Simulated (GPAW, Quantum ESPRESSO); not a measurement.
## O K ELNES/XANES of NaNiO2 (C2/m) from DFT

What does one-electron theory with a core hole give for the O K edge of NaNiO2 (C2/m)?

Main program and level: GPAW 26.7.0; X-ray absorption from dipole matrix elements to empty bands, plane-wave PAW LDA.

## Step 1: The structure

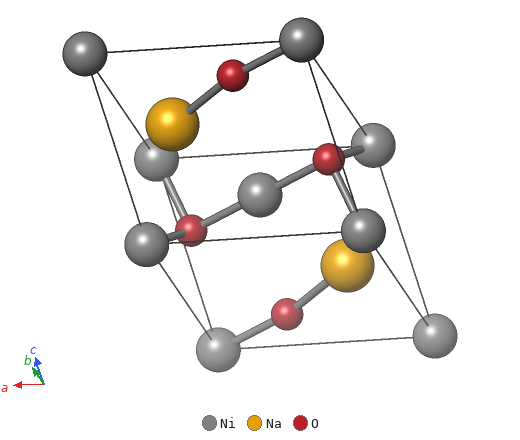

The cell as given, from a free direction (nickel grey, sodium orange, oxygen red). Bonds to atoms that aren't drawn are left out. Some periodic images of atoms are drawn too.

Coordinates:

```
Ni Na O
1.0
     5.33000    0.00000    0.00000
     0.70734    1.43000    5.23600
     0.70734   -1.43000    5.23600
Ni Na O
2 2 4
Cartesian
  0.0000 0.0000 0.0000
  3.3723 0.0000 5.2360
  1.6862 0.0000 2.6180
  5.0585 0.0000 7.8540
  3.4469 0.0000 1.0734
  1.4893 0.0000 6.3094
  5.2554 0.0000 4.1626
  3.2977 0.0000 9.3986
```

## Step 2: The field without a hole

A plain self-consistent run shows whether there is a gap and which moments survive; both decide the set-up of the core-hole run.

scf.py reads:

```python
import numpy as np
from ase import Atoms
from ase.parallel import parprint, paropen
from gpaw import GPAW, PW, FermiDirac, Mixer, MixerDif, setup_paths
from gpaw.test import gen
setup_paths.insert(0, '.')
gen('O', name='nch1s', xcname='LDA', corehole=(1, 0, 0), write_xml=True)
from gpaw.mpi import world
world.barrier()

atoms = Atoms('Ni2Na2O4',
    cell=[[5.33, 0, 0],
     [0.70734074, 1.43, 5.23599754],
     [0.70734074, -1.43, 5.23599754]],
    scaled_positions=[[0, 0, 0],
     [0.5, 0.5, 0.5],
     [0.25, 0.25, 0.25],
     [0.75, 0.75, 0.75],
     [0.6195, 0.1025, 0.1025],
     [0.1195, 0.6025, 0.6025],
     [0.8805, 0.3975, 0.3975],
     [0.3805, 0.8975, 0.8975]],
    magmoms=[2.0, -2.0, 0.0, 0.0, 0.0, 0.0, 0.0, 0.0],
    pbc=True)
atoms.calc = calc = GPAW(legacy_gpaw=True, mode=PW(500), xc='LDA', setups={4: 'nch1s'},
    kpts={'size': (3, 6, 6), 'gamma': True}, occupations=FermiDirac(0.05),
    charge=0, mixer=MixerDif(0.05, 8, 50), maxiter=150,
    convergence={'density': 0.0001}, txt='scf.txt')
energy = atoms.get_potential_energy() + calc.get_reference_energy()
ef = calc.get_fermi_level()
out = dict(energy=energy, fermi=ef, forces=atoms.get_forces().tolist(), magmoms=atoms.get_magnetic_moments().tolist())
parprint(f'all-electron energy {energy:.4f} eV, Fermi level {ef:.4f} eV')
ev = np.array([[calc.get_eigenvalues(k, s) for k in range(len(calc.get_ibz_k_points()))] for s in range(calc.get_number_of_spins())])
out['homo'], out['lumo'], out['counts'] = ev[ev < ef].max(), ev[ev > ef].min(), sorted(set((ev < ef).sum((0, 2)).tolist()))
out['filled'] = (ev[:, 0] < ef).sum(1).tolist()
import json
with paropen('out.json', 'w') as f:
    json.dump(out, f)
```

The run is started by

```
OMP_NUM_THREADS=1 mpirun -n 4 gpaw python scf.py
```

Numbers of over 12 decimals in the logs are rounded to 6 here.

Log:

```text
Input parameters:
  convergence: {density: 0.0001}
  kpts: {gamma: True,
         size: (3, 6, 6)}
  maxiter: 150
  mixer: {backend: pulay,
          beta: 0.05,
          method: difference,
          nmaxold: 8,
          weight: 50}
  mode: {ecut: 500.0,
         name: pw}
  occupations: {fixmagmom: False,
                name: fermi-dirac,
                width: 0.05}
  setups: {4: nch1s}

Initialize ...

[... PAW data sets ...]

Reference energy: -99510.241102  # eV

Spin-polarized calculation.
Initial magnetic moment: 0.000000

[... convergence settings ...]
Symmetries present (total): 2
  [... symmetry matrices ...]

108 k-points: 3 x 6 x 6 Monkhorst-Pack grid + [0.000000,1/12,1/12]
34 k-points in the irreducible part of the Brillouin zone
       k-points in crystal coordinates                weights
   0:     0.00000000    0.00000000    0.00000000          1/108
   1:     0.00000000    0.16666667   -0.16666667          2/108
   2:     0.00000000    0.16666667    0.00000000          4/108
   3:     0.00000000    0.16666667    0.16666667          2/108
   4:     0.00000000    0.33333333   -0.33333333          2/108
   5:     0.00000000    0.33333333   -0.16666667          4/108
   6:     0.00000000    0.33333333    0.00000000          4/108
   7:     0.00000000    0.33333333    0.16666667          4/108
   8:     0.00000000    0.33333333    0.33333333          2/108
   9:     0.00000000    0.50000000    0.00000000          2/108
          ...
  33:     0.33333333    0.50000000    0.50000000          2/108

Wave functions: Plane wave expansion
  Cutoff energy: 500.000 eV
  Number of coefficients (min, max): 1999, 2047
  Pulay-stress correction: 0.000000 eV/Ang^3 (de/decut=0.000000)
  Using FFTW library
  Wavefunction extrapolation:
    Improved wavefunction reuse through dual PAW basis

Occupation numbers: Fermi-Dirac:
  width: 0.0500  # eV

Eigensolver
   Davidson(niter=2)

Densities:
  Coarse grid: 28*30*30 grid
  Fine grid: 56*60*60 grid
  Total Charge: 0.000000

Density mixing:
  Method: difference
  Backend: pulay
  Linear mixing parameter: 0.05
  old densities: 8
  Width of damping distribution: 1.1
  Damping of long wavelength oscillations: 50

[... Hamiltonian set-up ...]
Number of atoms: 8
Number of atomic orbitals: 54
Number of bands in calculation: 46
Number of valence electrons: 70
Bands to converge: occupied

... initialized

Initializing position-dependent things.

Density initialized from atomic densities
Creating initial wave functions:
  46 bands from LCAO basis set

               O

                    Na

           O
               Ni

                    O
           Na

                O

       Ni

Atomic positions and initial magnetic moments

Positions:
   0 Ni     0.000000    0.000000    0.000000    ( 0.0000,  0.0000,  2.0000)
   1 Ni     3.372341    0.000000    5.235998    ( 0.0000,  0.0000, -2.0000)
   2 Na     1.686170    0.000000    2.617999    ( 0.0000,  0.0000,  0.0000)
   3 Na     5.058511    0.000000    7.853996    ( 0.0000,  0.0000,  0.0000)
   4 O      3.446940   -0.000000    1.073379    ( 0.0000,  0.0000,  0.0000)
   5 O      1.489281   -0.000000    6.309377    ( 0.0000,  0.0000,  0.0000)
   6 O      5.255401   -0.000000    4.162618    ( 0.0000,  0.0000,  0.0000)
   7 O      3.297742   -0.000000    9.398616    ( 0.0000,  0.0000,  0.0000)

Unit cell:
           periodic     x           y           z      points  spacing
  1. axis:    yes    5.330000    0.000000    0.000000    28     0.1886
  2. axis:    yes    0.707341    1.430000    5.235998    30     0.0920
  3. axis:    yes    0.707341   -1.430000    5.235998    30     0.0920

  Lengths:   5.330000   5.473655   5.473655
  Angles:   30.288656  82.575109  82.575109

Effective grid spacing dv^(1/3) = 0.1469

iter:   1   -53.034905                   -0.0000
iter:   2   -52.324767   -0.82  -1.18    -0.0000
iter:   3   -51.434530   -1.42  -1.26    -0.0000
iter:   4   -51.450915   -2.44  -1.42    -0.0000
iter:   5   -53.830631   -1.26  -1.43    -0.0000
iter:   6   -50.885502   -1.13  -1.32    +0.0000
iter:   7   -51.000440   -2.96  -1.92    +0.0000
iter:   8   -50.841188   -2.03  -1.89    +0.0000
iter:   9   -50.742501   -2.62  -2.02    +0.0000
iter:  10   -50.727861   -3.51  -2.34    +0.0000
iter:  11   -50.720011c  -3.71  -2.62    +0.0000
iter:  12   -50.713849c  -3.70  -2.77    +0.0000
iter:  13   -50.715144c  -4.34  -3.25    -0.0000
iter:  14   -50.713441c  -4.35  -3.09    -0.0000
iter:  15   -50.713676c  -5.37  -3.70    +0.0000
iter:  16   -50.714222c  -5.79  -3.93    +0.0000
iter:  17   -50.714708c  -5.46  -3.80    +0.0000
iter:  18   -50.714821c  -5.76  -3.51    +0.0000
iter:  19   -50.714771c  -6.66  -3.72    +0.0000
iter:  20   -50.714797c  -7.06  -3.81    +0.0000
iter:  21   -50.714909c  -7.29  -3.88    +0.0000
iter:  22   -50.714797c  -6.56  -3.80    +0.0000
iter:  23   -50.714800c  -8.30c -4.07c   +0.0000

Converged after 23 iterations.

Dipole moment: (0.000000, 0.000000, -0.000000) |e|*Ang

Total magnetic moment: (0.000000, 0.000000, 0.000000)
Local magnetic moments:
   0 Ni ( 0.000000,  0.000000,  0.698254)
   1 Ni ( 0.000000,  0.000000, -0.698254)
   2 Na ( 0.000000,  0.000000,  0.000000)
   3 Na ( 0.000000,  0.000000,  0.000000)
   4 O  ( 0.000000,  0.000000,  0.063238)
   5 O  ( 0.000000,  0.000000, -0.063238)
   6 O  ( 0.000000,  0.000000, -0.063238)
   7 O  ( 0.000000,  0.000000,  0.063238)

Energy contributions relative to reference atoms: (reference = -99510.241102)

Kinetic:        +31.152478
Potential:      -27.184323
External:        +0.000000
XC:             -54.693993
Entropy (-ST):   -0.031202
Local:           +0.026639
SIC:             +0.000000
--------------------------
Free energy:    -50.730402
Extrapolated:   -50.714800

Spin contamination: 0.936451 electrons
Showing only first 2 kpts
                      Up                     Down
 Kpt  Band  Eigenvalues  Occupancy  Eigenvalues  Occupancy
  0    33      3.60854    1.00000      3.60854    1.00000
  0    34      4.69459    0.81547      4.69459    0.81547
  0    35      5.51816    0.00000      5.51816    0.00000
  0    36      5.52361    0.00000      5.52361    0.00000

  1    33      3.95807    1.00000      3.95807    1.00000
  1    34      4.35650    0.99974      4.35650    0.99974
  1    35      4.94425    0.02910      4.94425    0.02910
  1    36      5.26716    0.00005      5.26716    0.00005

Fermi level: 4.76889

No gap
No difference between direct/indirect transitions

Forces in eV/Ang:
  0 Ni    0.00000    0.00000    0.00000
  1 Ni   -0.00000    0.00000   -0.00000
  2 Na    0.00000    0.00000    0.00000
  3 Na   -0.00000    0.00000    0.00000
  4 O    -0.34410    0.00000   -1.28493
  5 O    -0.34410    0.00000   -1.28493
  6 O     0.34410    0.00000    1.28493
  7 O     0.34410    0.00000    1.28493
Scalar-relativistic atomic LDA calculation for O (Oxygen, Z=8)
Core hole in 1s state (1s occupation: 2.0)
300 radial gridpoints.
|------------------------------------------------|
|------------------------------------------------|
[... the atom generator's iteration count ...]

Energy contributions:
-------------------------
Kinetic:      +74.266897
XC:            -7.772280
Potential:   -141.018865
-------------------------
Total:        -74.524248

state      eigenvalue         ekin         rmax
-----------------------------------------------
1s^2.0 :   -18.772897    28.821965        0.130
2s^2.0 :    -0.872866     3.204810        0.874
2p^4.0 :    -0.337925     2.553337        0.813
-----------------------------------------------
(units: Bohr and Hartree)

Generating PAW setup
Kinetic energy of the core from tauc = 57.689706
Cutoffs:
rc(s)=1.300
rc(p)=1.130
rc(d)=1.170
rc(vbar)=1.300
rc(comp)=1.260
rc(nct)=1.300

Kinetic energy of the core states: 57.643930
Charge: 0.0
Core electrons: 2.0
Valence electrons: 6.0
Pseudo-core charge: 0.000776
Shape function alpha=6.299
Pseudo-electron charge 5.666261
state    eigenvalue         norm
--------------------------------
2s(2) :    -0.872866     1.079797
*s    :     0.127134
2p(4) :    -0.337925     0.876472
*p    :     0.662075
*d    :     0.000000
--------------------------------

Diagonalizing with gridspacing h=0.050

state   all-electron     PAW
-------------------------------
2s:      -0.872866    -0.873954
2p:      -0.337925    -0.341740
*d:                    0.050276
*f:                    0.077289
-------------------------------
all-electron energy -99560.9559 eV, Fermi level 4.7689 eV
```

Wall time 95 s (4 MPI ranks of Arm Neoverse V1, shared host); peak memory 0.4 GiB; 6.3 min of CPU time.

The mesh shows no gap, so the system is treated as a metal and the core electron is put at the Fermi level (neutral cell).

Site moments (μB): 0.70, -0.70, 0.00, 0.00, 0.06, -0.06, -0.06, 0.06.

## Step 3: Reference energy of the supercell

The photon energy needs a difference of total energies, so the cell and mesh of the coming hole run are first run without a hole.

scf.py, as its differences from that of step 2:

```diff
@@ -10,18 +10,26 @@
 
-atoms = Atoms('Ni2Na2O4',
-    cell=[[5.33, 0, 0],
-     [0.70734074, 1.43, 5.23599754],
-     [0.70734074, -1.43, 5.23599754]],
+atoms = Atoms('Ni4Na4O8',
+    cell=[[0.70734074, 1.43, 5.23599754],
+     [0, -5.72, 0],
+     [5.33, -2.86, 0]],
     scaled_positions=[[0, 0, 0],
-     [0.5, 0.5, 0.5],
-     [0.25, 0.25, 0.25],
-     [0.75, 0.75, 0.75],
-     [0.6195, 0.1025, 0.1025],
-     [0.1195, 0.6025, 0.6025],
-     [0.8805, 0.3975, 0.3975],
-     [0.3805, 0.8975, 0.8975]],
-    magmoms=[2.0, -2.0, 0.0, 0.0, 0.0, 0.0, 0.0, 0.0],
+     [0, 0.5, 0],
+     [0, 0, 0.5],
+     [0, 0.5, 0.5],
+     [0.5, 0, 0.25],
+     [0.5, 0.5, 0.25],
+     [0.5, 0, 0.75],
+     [0.5, 0.5, 0.75],
+     [0.205, 0.7415, 0.6195],
+     [0.205, 0.2415, 0.6195],
+     [0.205, 0.2415, 0.1195],
+     [0.205, 0.7415, 0.1195],
+     [0.795, 0.7585, 0.8805],
+     [0.795, 0.2585, 0.8805],
+     [0.795, 0.2585, 0.3805],
+     [0.795, 0.7585, 0.3805]],
+    magmoms=[2.0, 2.0, -2.0, -2.0, 0.0, 0.0, 0.0, 0.0, 0.0, 0.0, 0.0, 0.0, 0.0, 0.0, 0.0, 0.0],
     pbc=True)
-atoms.calc = calc = GPAW(legacy_gpaw=True, mode=PW(500), xc='LDA', setups={4: 'nch1s'},
-    kpts={'size': (3, 6, 6), 'gamma': True}, occupations=FermiDirac(0.05),
+atoms.calc = calc = GPAW(legacy_gpaw=True, mode=PW(500), xc='LDA', setups={8: 'nch1s'},
+    kpts={'size': (3, 4, 3), 'gamma': True}, occupations=FermiDirac(0.1),
     charge=0, mixer=MixerDif(0.05, 8, 50), maxiter=150,
```

Log:

```text
Input parameters:
  convergence: {density: 0.0001}
  kpts: {gamma: True,
         size: (3, 4, 3)}
  maxiter: 150
  mixer: {backend: pulay,
          beta: 0.05,
          method: difference,
          nmaxold: 8,
          weight: 50}
  mode: {ecut: 500.0,
         name: pw}
  occupations: {fixmagmom: False,
                name: fermi-dirac,
                width: 0.1}
  setups: {8: nch1s}

Initialize ...

[...]
2s(2) :    -0.872866     1.079797
*s    :     0.127134
2p(4) :    -0.337925     0.876472
*p    :     0.662075
*d    :     0.000000
--------------------------------

Diagonalizing with gridspacing h=0.050

state   all-electron     PAW
-------------------------------
2s:      -0.872866    -0.873954
2p:      -0.337925    -0.341740
*d:                    0.050276
*f:                    0.077289
-------------------------------
all-electron energy -199121.9265 eV, Fermi level 4.7467 eV
[key lines of the parts left out:]
Converged after 18 iterations.
Dipole moment: (-0.000000, -0.000000, -0.000000) |e|*Ang
Free energy:   -101.572610
Fermi level: 4.74675
```

The job ended after 2.3 min (4 MPI ranks; peak memory 0.48 GiB).

Reference energy: -199121.927 eV with the cores included.

(Part 1 of 2 ends here.)

[Banner, clock and machine lines of the logs are left out without a mark of their own.]

[Logs are printed without paths, hosts, clocks, repeated set-up lines and the standing remarks that a program may print on its own settings, such as how far it seeks lower states.]

[Hosts, paths, dates, database ids (printed as entryN), source tags and the programs' standing remarks are cut or masked in the printed files.]

[Lists of maxima count a maximum above −3 eV only where it reaches 4 % of the highest in the window and stands out from its surroundings by 2 % of it (1.5 % where it reaches 55 %); shoulders and weaker maxima are passed over, and of the rest the first, up to two pre-edge ones and the few strongest are named.]

[This study's Quantum ESPRESSO runs used version 7.5.]
